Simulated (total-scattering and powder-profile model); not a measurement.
# Preferred orientation in the powder pattern of CsPb₂Cl₅

CsPb₂Cl₅ in the triclinic space group P1, with a = 5.783 Å, b = 7.981 Å, c = 8.976 Å, α = 105.6°, β = 98.5° and γ = 109.4° (computed by DFT). The lines were simulated for Cu Kα₁ and Kα₂ radiation, once for crystallites that point in all directions alike and once for a sample with a preferred orientation. Lines that stand closer than their width are drawn as one, and each pattern is scaled to its own strongest.

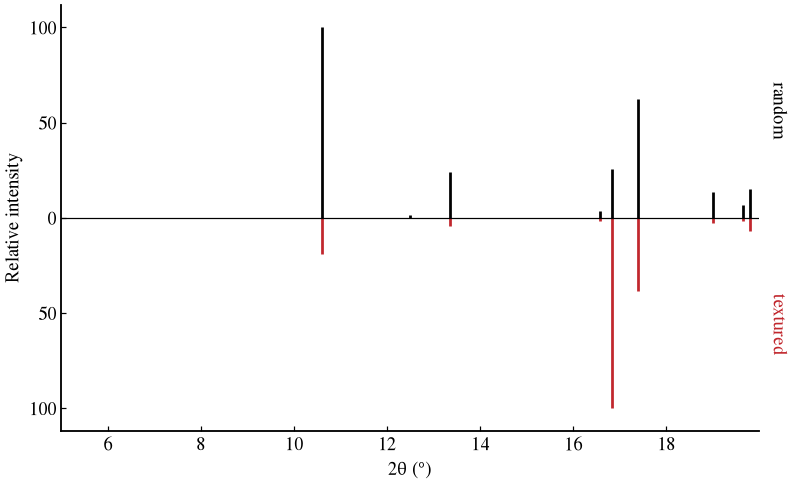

(001) at 10.6° changes most, from 100 % to 19 % of the strongest peak. The texture follows the March–Dollase function with parameter 0.5, under 1: crystallites lie mostly with (100) planes parallel to the sample's surface, as plates do, and reflections of planes near to them gain. All lines stay in place. Only the intensities mislead, for instance when they are used to find atomic positions or phase fractions. Whether CsPb₂Cl₅ takes this structure at room conditions isn't tested here.

Measured cost of a run of the study that this comes from (pymatgen, X-ray powder pattern, CsPb2Cl5): 1.2 s on 1 thread of Arm Neoverse V2, shared host.
